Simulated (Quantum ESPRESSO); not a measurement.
## Workfunction calculation, with input and output: Zn

- system: Zn (slab, 5 atoms in the cell)
- method: Kohn-Sham DFT of a periodic cell, PBE, GBRV 1.5 PBE, no spin polarisation (Quantum ESPRESSO 7.5)

The structure derives from a Materials Project entry.

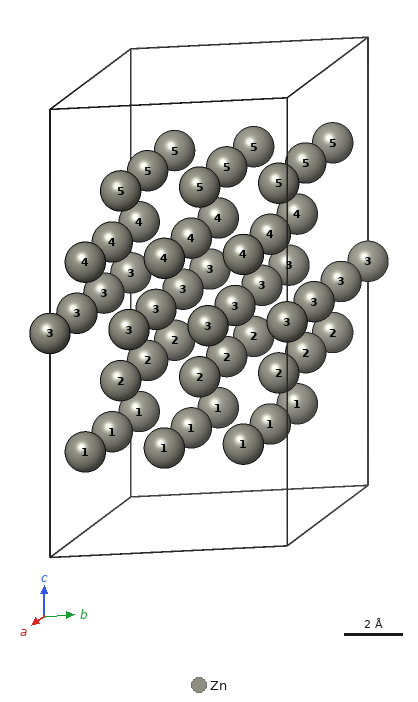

**Figure 1.** The structure (spheres-only view of the 3 × 3 repeat of the cell, with the vacuum cut short, seen slightly off an axis; atoms are numbered from 1 in the order of the input). An atom can appear more than once, as a periodic image.

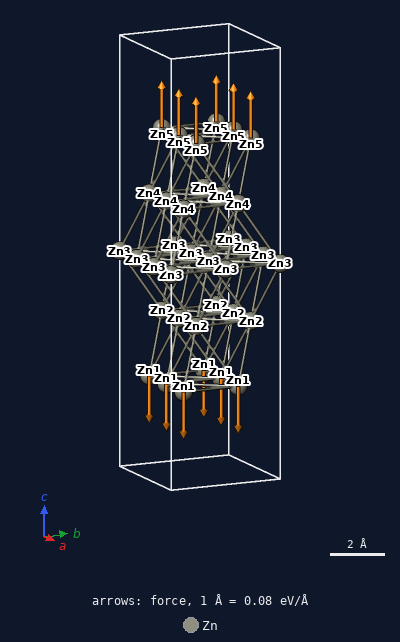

**Figure 2.** Forces on the atoms as orange arrows (ball-and-stick view of the 3 × 2 repeat of the cell, with the vacuum cut short, seen slightly off an axis; atoms are numbered from 1 in the order of the input); the smallest are left out. The largest act on Zn1, Zn5 (0.14 eV/Å). The geometry is not a stationary point of this energy.

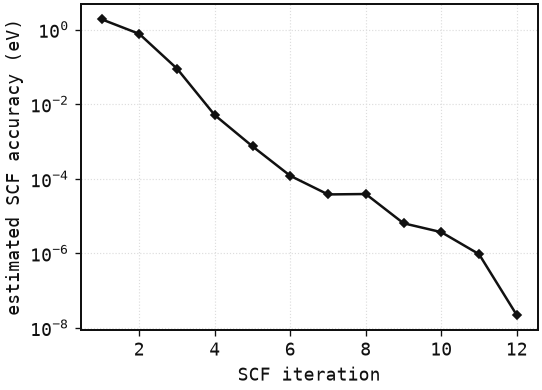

**Figure 3.** Convergence of the self-consistent field: estimated SCF accuracy against the iteration. The field takes 12 iterations in all.

The input that produced these results follows, with the program's output.

**Input file**
```
&CONTROL
  calculation = 'scf'
  prefix = 'pwscf'
  outdir = './tmp'
  pseudo_dir = './pseudo'
  tprnfor = .true.
  disk_io = 'low'
/
&SYSTEM
  ibrav = 0
  celldm(1) = 8
  nat = 5
  ntyp = 1
  ecutwfc = 56
  ecutrho = 448
  nbnd = 64
  occupations = 'smearing'
  smearing = 'fd'
  degauss = 0.00367493
/
&ELECTRONS
  conv_thr = 5d-09
  electron_maxstep = 150
  mixing_beta = 0.3
  mixing_mode = 'local-TF'
/
ATOMIC_SPECIES
Zn    65.3800 zn_pbe_v1.uspp.F.UPF
CELL_PARAMETERS alat
  0.6563521654409  -0.0000000000000   0.0000000000000
 -0.3281760827204   0.5684176491007  -0.0000000000000
  0.0000000000000   0.0000000000000   5.6868736795412
ATOMIC_POSITIONS crystal
Zn     0.6666666667    0.3333333333    0.3115276234
Zn     0.3333333333    0.6666666667    0.4057638117
Zn     0.0000000000    0.0000000000    0.5000000000
Zn     0.6666666667    0.3333333333    0.5942361883
Zn     0.3333333333    0.6666666667    0.6884723766
K_POINTS automatic
7 7 1 0 0 0
```

**File pp_density.in**
```
&INPUTPP
  prefix = 'pwscf'
  outdir = './tmp'
  filplot = 'density.dat'
  plot_num = 0
/
&PLOT
  nfile = 1
  filepp(1) = 'density.dat'
  iflag = 3
  output_format = 6
  fileout = 'density.cube'
/
```

**File pp_potential.in**
```
&INPUTPP
  prefix = 'pwscf'
  outdir = './tmp'
  filplot = 'potential.dat'
  plot_num = 11
/
&PLOT
  nfile = 1
  filepp(1) = 'potential.dat'
  iflag = 3
  output_format = 6
  fileout = 'potential.cube'
/
```

Launch command:
```bash
OMP_NUM_THREADS=1 mpirun -n 2 pw.x -nk 2 -in pw.in > pw.out
OMP_NUM_THREADS=1 mpirun -n 1 pp.x -in pp_density.in > pp_density.out
OMP_NUM_THREADS=1 mpirun -n 1 pp.x -in pp_potential.in > pp_potential.out
```

**Log**
```
This program is part of the open-source Quantum ESPRESSO suite
     for quantum simulation of materials; please cite
         "P. Giannozzi et al., J. Phys.:Condens. Matter 21 395502 (2009);
         "P. Giannozzi et al., J. Phys.:Condens. Matter 29 465901 (2017);
         "P. Giannozzi et al., J. Chem. Phys. 152 154105 (2020);
          URL
     in publications or presentations arising from this work. More details at

     Message from routine setup:
     using ibrav=0 with symmetry is DISCOURAGED, use correct ibrav instead

     K-points division:     npool     =       2
     Subspace diagonalization in iterative solution of the eigenvalue problem:
     a serial algorithm will be used

     G-vector sticks info
     --------------------
     sticks:   dense  smooth     PW     G-vecs:    dense   smooth      PW
     Sum         847     433    121               174061    61657   10031

     Using Slab Decomposition

     bravais-lattice index     =            0
     lattice parameter (alat)  =       8.0000  a.u.
     unit-cell volume          =    1086.2956 (a.u.)^3
     number of atoms/cell      =            5
     number of atomic types    =            1
     number of electrons       =       100.00
     number of Kohn-Sham states=           64
     kinetic-energy cutoff     =      56.0000  Ry
     charge density cutoff     =     448.0000  Ry
     scf convergence threshold =      5.0E-09
     mixing beta               =       0.3000
     number of iterations used =            8  local-TF  mixing
     Exchange-correlation= SLA  PW   PBE  PBE
                           (   1   4   3   4   0   0   0)

     celldm(1)=   8.000000  celldm(2)=   0.000000  celldm(3)=   0.000000
     celldm(4)=   0.000000  celldm(5)=   0.000000  celldm(6)=   0.000000

     crystal axes: (cart. coord. in units of alat)
               a(1) = (   0.656352  -0.000000   0.000000 )
               a(2) = (  -0.328176   0.568418  -0.000000 )
               a(3) = (   0.000000   0.000000   5.686874 )

     reciprocal axes: (cart. coord. in units 2 pi/alat)
               b(1) = (  1.523572  0.879635 -0.000000 )
               b(2) = (  0.000000  1.759270 -0.000000 )
               b(3) = (  0.000000  0.000000  0.175844 )

     PseudoPot. # 1 for Zn read from file:
     zn_pbe_v1.uspp.F.UPF
     Pseudo is Ultrasoft, Zval = 20.0
     Generated by new atomic code, or converted to UPF format
     Using radial grid of  943 points,  6 beta functions with:
                l(1) =   0
                l(2) =   0
                l(3) =   1
                l(4) =   1
                l(5) =   2
                l(6) =   2
     Q(r) pseudized with  8 coefficients,  rinner =    1.100   1.100   1.100
                                                       1.100   1.100

     atomic species   valence    mass     pseudopotential
     Zn               20.00    65.38000     Zn( 1.00)

     12 Sym. Ops., with inversion, found

   Cartesian axes

     site n.     atom                  positions (alat units)
         1        Zn     tau(   1) = (   0.3281761   0.1894725   1.7716182  )
         2        Zn     tau(   2) = (  -0.0000000   0.3789451   2.3075275  )
         3        Zn     tau(   3) = (   0.0000000   0.0000000   2.8434368  )
         4        Zn     tau(   4) = (   0.3281761   0.1894725   3.3793461  )
         5        Zn     tau(   5) = (  -0.0000000   0.3789451   3.9152554  )

     number of k points=     8  Fermi-Dirac smearing, width (Ry)=  0.0037
                       cart. coord. in units 2pi/alat
        k(    1) = (   0.0000000   0.0000000   0.0000000), wk =   0.0408163
        k(    2) = (   0.0000000   0.2513243   0.0000000), wk =   0.2448980
        k(    3) = (   0.0000000   0.5026485   0.0000000), wk =   0.2448980
        k(    4) = (   0.0000000   0.7539728   0.0000000), wk =   0.2448980
        k(    5) = (   0.2176532   0.3769864   0.0000000), wk =   0.2448980
        k(    6) = (   0.2176532   0.6283106   0.0000000), wk =   0.4897959
        k(    7) = (   0.2176532   0.8796349   0.0000000), wk =   0.2448980
        k(    8) = (   0.4353064   0.7539728   0.0000000), wk =   0.2448980

     Dense  grid:   174061 G-vectors     FFT dimensions: (  36,  36, 320)

     Smooth grid:    61657 G-vectors     FFT dimensions: (  25,  25, 225)

     Initial potential from superposition of free atoms

     starting charge      99.9993, renormalised to     100.0000

     negative rho (up, down):  5.141E-05 0.000E+00
     Starting wfcs are   65 randomized atomic wfcs

     Self-consistent Calculation

     iteration #  1     ecut=    56.00 Ry     beta= 0.30
     Davidson diagonalization with overlap
     ethr =  1.00E-02,  avg # of iterations =  6.5

     Threshold (ethr) on eigenvalues was too large:
     Diagonalizing with lowered threshold

     Davidson diagonalization with overlap
     ethr =  1.40E-04,  avg # of iterations =  5.0

     negative rho (up, down):  1.029E-04 0.000E+00

     total energy              =   -2307.74886982 Ry
     estimated scf accuracy    <       0.14012167 Ry

     iteration #  2     ecut=    56.00 Ry     beta= 0.30
     Davidson diagonalization with overlap
     ethr =  1.40E-04,  avg # of iterations =  1.0

     negative rho (up, down):  1.512E-04 0.000E+00

     total energy              =   -2307.73342396 Ry
     estimated scf accuracy    <       0.05660232 Ry

     iteration #  3     ecut=    56.00 Ry     beta= 0.30
     Davidson diagonalization with overlap
     ethr =  5.66E-05,  avg # of iterations =  2.4

     negative rho (up, down):  1.137E-04 0.000E+00

     total energy              =   -2307.73954013 Ry
     estimated scf accuracy    <       0.00664032 Ry

     iteration #  4     ecut=    56.00 Ry     beta= 0.30
     Davidson diagonalization with overlap
     ethr =  6.64E-06,  avg # of iterations =  2.2

     negative rho (up, down):  7.237E-05 0.000E+00

     total energy              =   -2307.73962505 Ry
     estimated scf accuracy    <       0.00037567 Ry

     iteration #  5     ecut=    56.00 Ry     beta= 0.30
     Davidson diagonalization with overlap
     ethr =  3.76E-07,  avg # of iterations =  2.4

     negative rho (up, down):  4.604E-05 0.000E+00

     total energy              =   -2307.73968076 Ry
     estimated scf accuracy    <       0.00005474 Ry

     iteration #  6     ecut=    56.00 Ry     beta= 0.30
     Davidson diagonalization with overlap
     ethr =  5.47E-08,  avg # of iterations =  2.0

     negative rho (up, down):  4.018E-05 0.000E+00

     total energy              =   -2307.73968567 Ry
     estimated scf accuracy    <       0.00000916 Ry

     iteration #  7     ecut=    56.00 Ry     beta= 0.30
     Davidson diagonalization with overlap
     ethr =  9.16E-09,  avg # of iterations =  2.0

     negative rho (up, down):  5.604E-05 0.000E+00

     total energy              =   -2307.73968681 Ry
     estimated scf accuracy    <       0.00000279 Ry

     iteration #  8     ecut=    56.00 Ry     beta= 0.30
     Davidson diagonalization with overlap
     ethr =  2.79E-09,  avg # of iterations =  1.2

     negative rho (up, down):  8.282E-05 0.000E+00

     total energy              =   -2307.73968655 Ry
     estimated scf accuracy    <       0.00000283 Ry

     iteration #  9     ecut=    56.00 Ry     beta= 0.30
     Davidson diagonalization with overlap
     ethr =  2.79E-09,  avg # of iterations =  1.1

     negative rho (up, down):  1.092E-04 0.000E+00

     total energy              =   -2307.73968640 Ry
     estimated scf accuracy    <       0.00000047 Ry

     iteration # 10     ecut=    56.00 Ry     beta= 0.30
     Davidson diagonalization with overlap
     ethr =  4.70E-10,  avg # of iterations =  2.0

     negative rho (up, down):  1.200E-04 0.000E+00

     total energy              =   -2307.73968651 Ry
     estimated scf accuracy    <       0.00000027 Ry

     iteration # 11     ecut=    56.00 Ry     beta= 0.30
     Davidson diagonalization with overlap
     ethr =  2.70E-10,  avg # of iterations =  2.0

     negative rho (up, down):  1.269E-04 0.000E+00

     total energy              =   -2307.73968651 Ry
     estimated scf accuracy    <       0.00000007 Ry

     iteration # 12     ecut=    56.00 Ry     beta= 0.30
     Davidson diagonalization with overlap
     ethr =  6.90E-11,  avg # of iterations =  2.0

     negative rho (up, down):  1.308E-04 0.000E+00

     End of self-consistent calculation

          k = 0.0000 0.0000 0.0000 (  7741 PWs)   bands (ev):

  -122.3786-122.3786-122.2752-122.0676-122.0676 -76.5321 -76.5314 -76.5220
   -76.5220 -76.5220 -76.5220 -76.4424 -76.4100 -76.4100 -76.2390 -76.2390
   -76.2040 -76.2040 -76.2040 -76.2040  -5.9268  -5.1834  -4.2654  -4.0424
    -4.0066  -3.4276  -3.4276  -3.3984  -3.3930  -3.3930  -3.3315  -3.3315
    -3.3270  -3.1370  -3.1370  -3.1158  -3.1158  -2.9856  -2.9856  -2.9638
    -2.9638  -2.9563  -2.8358  -2.8358  -2.6759  -2.6759  -2.6615  -2.6615
    -1.6001   0.6615   2.2718   5.4265   7.4416   7.9200   9.1705   9.2040
    11.4401  11.7539  14.5653  14.8065  18.3344  18.3593  19.5233  19.5233

          k = 0.0000 0.2513 0.0000 (  7673 PWs)   bands (ev):

  -122.3784-122.3784-122.2749-122.0673-122.0673 -76.5316 -76.5311 -76.5250
   -76.5250 -76.5228 -76.5228 -76.4422 -76.4130 -76.4108 -76.2387 -76.2387
   -76.2070 -76.2070 -76.2048 -76.2048  -5.3958  -4.6888  -3.9868  -3.8199
    -3.8010  -3.5169  -3.4799  -3.4127  -3.3776  -3.3340  -3.3053  -3.2885
    -3.2573  -3.2540  -3.1762  -3.1415  -3.0781  -3.0507  -3.0423  -2.9912
    -2.9351  -2.9020  -2.8449  -2.8309  -2.7465  -2.6834  -2.6653  -2.4126
    -1.0273   1.1466   2.9783   5.9276   7.9451   8.4509   9.6955   9.7196
    11.9655  12.2524  14.2564  14.9661  15.0876  15.3270  16.2376  16.8210

          k = 0.0000 0.5026 0.0000 (  7681 PWs)   bands (ev):

  -122.3778-122.3778-122.2744-122.0668-122.0668 -76.5320 -76.5319 -76.5306
   -76.5304 -76.5246 -76.5246 -76.4416 -76.4198 -76.4126 -76.2380 -76.2380
   -76.2139 -76.2139 -76.2066 -76.2066  -4.2332  -3.9710  -3.8477  -3.7918
    -3.6904  -3.6035  -3.5124  -3.3932  -3.3360  -3.2969  -3.2870  -3.1774
    -3.1728  -3.1453  -3.0638  -3.0288  -2.9650  -2.9275  -2.8822  -2.8604
    -2.8571  -2.7127  -2.7116  -2.7029  -2.6784  -2.6584  -2.2656  -1.1329
     0.4996   2.5947   4.8546   7.4123   8.4893   9.2364   9.5422  10.0396
    10.5135  11.2402  11.3015  12.0768  13.4708  13.6292  14.0713  14.3801

          k = 0.0000 0.7540 0.0000 (  7694 PWs)   bands (ev):

  -122.3774-122.3774-122.2739-122.0663-122.0663 -76.5376 -76.5374 -76.5300
   -76.5298 -76.5261 -76.5260 -76.4412 -76.4253 -76.4140 -76.2375 -76.2375
   -76.2194 -76.2194 -76.2081 -76.2081  -4.0718  -4.0090  -3.9528  -3.9258
    -3.7820  -3.6602  -3.6187  -3.4204  -3.3520  -3.3398  -3.3305  -3.2047
    -3.0421  -2.9892  -2.9274  -2.8188  -2.8164  -2.8043  -2.7479  -2.7271
    -2.7029  -2.6664  -2.6649  -2.4830  -2.4824  -0.3838   0.2983   1.4835
     2.9447   3.5512   4.2187   5.1922   5.8732   7.2027   7.9266   9.0284
    10.1373  11.4139  12.1797  12.6564  13.0482  13.4857  13.9181  13.9489

          k = 0.2177 0.3770 0.0000 (  7692 PWs)   bands (ev):

  -122.3780-122.3780-122.2745-122.0669-122.0669 -76.5309 -76.5306 -76.5296
   -76.5296 -76.5245 -76.5245 -76.4418 -76.4175 -76.4125 -76.2382 -76.2382
   -76.2116 -76.2116 -76.2066 -76.2066  -4.4703  -3.9866  -3.7241  -3.6723
    -3.6686  -3.5904  -3.5865  -3.5161  -3.3405  -3.3325  -3.2804  -3.2656
    -3.1979  -3.1829  -3.1473  -3.1145  -3.0806  -3.0472  -2.9892  -2.9045
    -2.8963  -2.8413  -2.7505  -2.7170  -2.6978  -2.6814  -2.4905  -1.5828
     0.0013   2.1157   4.2688   6.9408   8.9500   9.5094  10.7315  10.7357
    11.5795  11.6217  12.2270  12.5544  13.0147  13.2229  13.5999  13.7926

          k = 0.2177 0.6283 0.0000 (  7700 PWs)   bands (ev):

  -122.3775-122.3775-122.2740-122.0664-122.0664 -76.5350 -76.5349 -76.5301
   -76.5300 -76.5270 -76.5270 -76.4413 -76.4228 -76.4150 -76.2376 -76.2376
   -76.2169 -76.2169 -76.2090 -76.2090  -3.9214  -3.8619  -3.7982  -3.7601
    -3.7029  -3.6261  -3.4809  -3.4110  -3.3731  -3.3627  -3.2460  -3.2212
    -3.2054  -3.1460  -3.0216  -2.9696  -2.9339  -2.8808  -2.8740  -2.8299
    -2.7794  -2.7576  -2.6888  -2.6158  -2.6010  -1.3358  -0.6854   0.5061
     2.1005   4.1033   6.1004   6.5828   7.2516   8.3803   8.9605   9.7394
    10.1657  10.6970  11.0476  11.6211  11.8225  12.0078  12.7178  12.8687

          k = 0.2177 0.8796 0.0000 (  7702 PWs)   bands (ev):

  -122.3772-122.3772-122.2738-122.0662-122.0662 -76.5374 -76.5373 -76.5298
   -76.5296 -76.5282 -76.5282 -76.4411 -76.4251 -76.4161 -76.2373 -76.2373
   -76.2192 -76.2192 -76.2102 -76.2102  -3.9586  -3.9379  -3.8532  -3.8287
    -3.7561  -3.5947  -3.5402  -3.4530  -3.4311  -3.2924  -3.2616  -3.2586
    -3.0759  -3.0644  -3.0146  -2.8946  -2.8504  -2.8066  -2.7871  -2.7586
    -2.7358  -2.6653  -2.6522  -2.5902  -2.5823   1.7549   1.8691   2.4118
     2.7651   3.4561   4.0451   5.2922   5.8915   7.3080   7.6504   9.2409
     9.7540   9.9253  10.6016  11.4716  11.6269  12.6636  13.0526  13.9888

          k = 0.4353 0.7540 0.0000 (  7648 PWs)   bands (ev):

  -122.3772-122.3772-122.2737-122.0662-122.0662 -76.5353 -76.5351 -76.5312
   -76.5311 -76.5296 -76.5296 -76.4411 -76.4230 -76.4190 -76.2373 -76.2373
   -76.2171 -76.2171 -76.2131 -76.2131  -3.8135  -3.7814  -3.6831  -3.6519
    -3.5934  -3.5831  -3.5442  -3.5368  -3.4088  -3.3360  -3.2764  -3.1700
    -3.0900  -3.0698  -3.0617  -3.0164  -2.9441  -2.9372  -2.9104  -2.8656
    -2.8210  -2.7465  -2.7079  -2.6602  -2.6378   1.3550   2.0851   3.2907
     4.7756   5.1277   5.1372   5.7534   6.0400   6.7637   7.0542   7.4827
     8.6518   8.8928   9.6105  10.6396  10.6944  11.7298  13.0607  13.1397

     the Fermi energy is     4.1651 ev

!    total energy              =   -2307.73968653 Ry
     estimated scf accuracy    <          1.6E-09 Ry
     smearing contrib. (-TS)   =      -0.00204350 Ry
     internal energy E=F+TS    =   -2307.73764303 Ry

     The total energy is F=E-TS. E is the sum of the following terms:
     one-electron contribution =  -13289.88743603 Ry
     hartree contribution      =    6647.88047881 Ry
     xc contribution           =    -210.80188445 Ry
     ewald contribution        =    4545.07119864 Ry

     convergence has been achieved in  12 iterations

     Forces acting on atoms (cartesian axes, Ry/au):

     atom    1 type  1   force =    -0.00000000   -0.00000000   -0.00560833
     atom    2 type  1   force =    -0.00000000   -0.00000000   -0.00018285
     atom    3 type  1   force =    -0.00000000    0.00000000    0.00000000
     atom    4 type  1   force =     0.00000000    0.00000000    0.00018285
     atom    5 type  1   force =     0.00000000    0.00000000    0.00560833

     Total force =     0.007936     Total SCF correction =     0.000433

=------------------------------------------------------------------------------=
   JOB DONE.
=------------------------------------------------------------------------------=
```

**File pp_density.out**
```
This program is part of the open-source Quantum ESPRESSO suite
     for quantum simulation of materials; please cite
         "P. Giannozzi et al., J. Phys.:Condens. Matter 21 395502 (2009);
         "P. Giannozzi et al., J. Phys.:Condens. Matter 29 465901 (2017);
         "P. Giannozzi et al., J. Chem. Phys. 152 154105 (2020);
          URL
     in publications or presentations arising from this work. More details at

     ./tmp/pwscf.save/

     IMPORTANT: XC functional enforced from input :
     Exchange-correlation= PBE
                           (   1   4   3   4   0   0   0)
     Any further DFT definition will be discarded
     Please, verify this is what you really want

     G-vector sticks info
     --------------------
     sticks:   dense  smooth     PW     G-vecs:    dense   smooth      PW
     Sum         847     433    121               174061    61657   10031

     Using Slab Decomposition

     negative rho (up, down):  1.308E-04 0.000E+00

     Calling punch_plot, plot_num =   0
     Writing data to file  density.dat
     Reading data from file  density.dat

     Writing data to be plotted to file density.cube
     Plot Type: 3D                     Output format: Gaussian cube

=------------------------------------------------------------------------------=
   JOB DONE.
=------------------------------------------------------------------------------=
```

**File pp_potential.out**
```
This program is part of the open-source Quantum ESPRESSO suite
     for quantum simulation of materials; please cite
         "P. Giannozzi et al., J. Phys.:Condens. Matter 21 395502 (2009);
         "P. Giannozzi et al., J. Phys.:Condens. Matter 29 465901 (2017);
         "P. Giannozzi et al., J. Chem. Phys. 152 154105 (2020);
          URL
     in publications or presentations arising from this work. More details at

     ./tmp/pwscf.save/

     IMPORTANT: XC functional enforced from input :
     Exchange-correlation= PBE
                           (   1   4   3   4   0   0   0)
     Any further DFT definition will be discarded
     Please, verify this is what you really want

     G-vector sticks info
     --------------------
     sticks:   dense  smooth     PW     G-vecs:    dense   smooth      PW
     Sum         847     433    121               174061    61657   10031

     Using Slab Decomposition

     negative rho (up, down):  1.308E-04 0.000E+00

     Calling punch_plot, plot_num =  11
     Writing data to file  potential.dat
     Reading data from file  potential.dat

     Writing data to be plotted to file potential.cube
     Plot Type: 3D                     Output format: Gaussian cube

=------------------------------------------------------------------------------=
   JOB DONE.
=------------------------------------------------------------------------------=
```

**Summary**

```csv
quantity,value
outcome,converged
electrons treated,100
free energy,−31398.3980 eV
"work function, top face",4.18 eV
"work function, bottom face",4.18 eV
Fermi energy,4.165 eV
gap on the k-point mesh,none (metallic)
work function (upper face),4.18 eV
largest force (length of the vector),0.144 eV/Å
hardware,"2 threads of Arm Neoverse V1, 24 GiB of memory available, shared host"
wall time,65 s (CPU time 2.1 min)
peak memory,0.84 GiB
```

**Remarks**

Notes on the run: negative rho. Points of doubt noted for this run: coarse mesh.
